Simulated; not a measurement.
**Geometry relaxation of BC₆ (part 1 of 4)**

System: BC₆ (slab, 7 atoms in the cell).
Method: DFT PBE+D3(BJ), scalar-relativistic, plane waves, PAW, spin-polarised.

The structure derives from a Materials Project entry. The input holds or restrains some coordinates. Forces given for the steps count only the free coordinates. It belongs to a series of runs on one base structure; here: B put at a top C site.

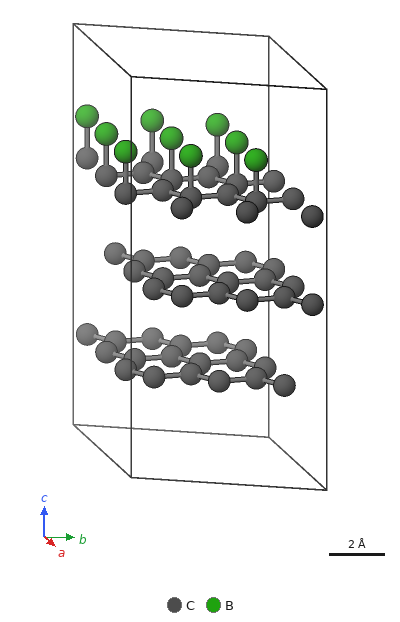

Fig. 1: The structure as given in the input (ball-and-stick view of the 3 × 3 repeat of the cell, with the vacuum cut short, seen slightly off an axis). An atom can appear more than once, as a periodic image.

### Summary

| quantity | value |
| --- | --- |
| outcome | converged under the restraints of the input |
| electrons treated | 27 |
| free energy | −1659.0953 eV |
| work function, top face | 4.80 eV |
| work function, bottom face | 4.26 eV |
| Fermi energy | 0.879 eV |
| gap on the k-point mesh | none (metallic) |
| net moment of the cell | 0.00 μB |
| integrated absolute moment | 0.00 μB |
| final volume | 135.49 Å³ |
| work function (upper face) | 4.80 eV |
| largest force (length of the vector) at the end, held atoms and coordinates included | 0.007 eV/Å |
| hardware | 1 thread of Intel Xeon (Sapphire Rapids), 32 GiB of memory available, shared host |
| wall time | 4.3 min |
| peak memory | 0.56 GiB |

Notes on the run: some starting moments were not kept.

### Input
```yaml
crystal:
  lattice:
    - [2.4649373942, 0.0, 0.0]
    - [1.2324826688, 2.1346903355, 0.0]
    - [0.0, 0.0, 25.748660793]
  atoms:
    - { symbol: C, position: [0.1656238015, 0.1656238015, 0.3301142559] }
    - { symbol: C, position: [0.4989565371, 0.4989565371, 0.3301441472] }
    - { symbol: C, position: [0.4979139708, 0.4979139708, 0.4611480831] }
    - { symbol: C, position: [0.8312467065, 0.8312467065, 0.4611779744] }
    - { symbol: C, position: [0.8302041402, 0.8302041402, 0.5921819102] }
    - { symbol: C, position: [0.1635368758, 0.1635368758, 0.5922118015] }
    - { symbol: B, position: [0.1635368758, 0.1635368758, 0.6543509555], spin: 1.0 }
basis:
  ecutwfc: 420
kpoints:
  mp_grid: { grid: [12, 12, 1] }
hamiltonian:
  xc: pbe
  dispersion: d3bj
scf:
  occupations: { method: gaussian, width: 0.05 }
output:
  forces: true
  eigenvalues: true
  populations: true
magnetization:
  spin_polarized: true
relax:
  adjacent_minimum: "off"
  f_tol: 0.03
  max_steps: 70
  constraints: [{ sites: [0, 1] }]
efield:
  axis: 3
  dipole_correction: true
  ramp_width: 0.04
```

Launch command:
```bash
dft run input.yaml --threads 1 --pin off --max-ram 2560MiB --backend cpu --events-out ev --progress --plain --runs-dir out
```

### What the program printed
```
Engine: dft, x86_64-unknown-linux-gnu
Pseudopotentials: kind: paw
Pseudopotential: C, paw, valence charge 4, recommended cutoff 420 eV (normal), C.paw
Pseudopotential: B, paw, valence charge 3, recommended cutoff 420 eV (normal), B.paw
Functional definition: PBE
  parameter kappa = 0.804
  parameter beta = 0.06672455060314922
  exchange = pbe_x(kappa = kappa, mu = beta*pi^2/3)
  correlation = pbe_c(beta = beta)
Crystal: 7 atoms, lattice volume = 135.486 Å³
Basis set: ecut = 420 eV, 2553 PW (Γ), exchange–correlation on 36×36×360 points (8 copies of the dense FFT grid, shifted against one another)
Bands: 21, of which v1, the nominal top of the filled ones, is band 14 counted from 1 (13 counted from 0)
Symmetry: 2 space group operations
k-points: 43 of 144 (time reversal used)
Non-local potential: C, projectors of the file, l = 0: 2, l = 1: 2, l = 2: 1
Non-local potential: B, projectors of the file, l = 0: 2, l = 1: 2, l = 2: 1
PAW form: soft (Blöchl's): semilocal exchange-correlation on the pseudo side does not see the compensation charge
PAW one-centre angular grid: C, 110 points (default); XC on 64 Gauss nodes
PAW one-centre angular grid: B, 110 points (default); XC on 64 Gauss nodes
Starting moments: Σ|m| = 1 μB on 1 of 7 sites
Initial wavefunctions: pseudopotential atomic-orbital guess
Functional: x = pbe(κ = 0.804, μ = 0.2195149727645171), c = pbe(β = 0.06672455060314922)
```
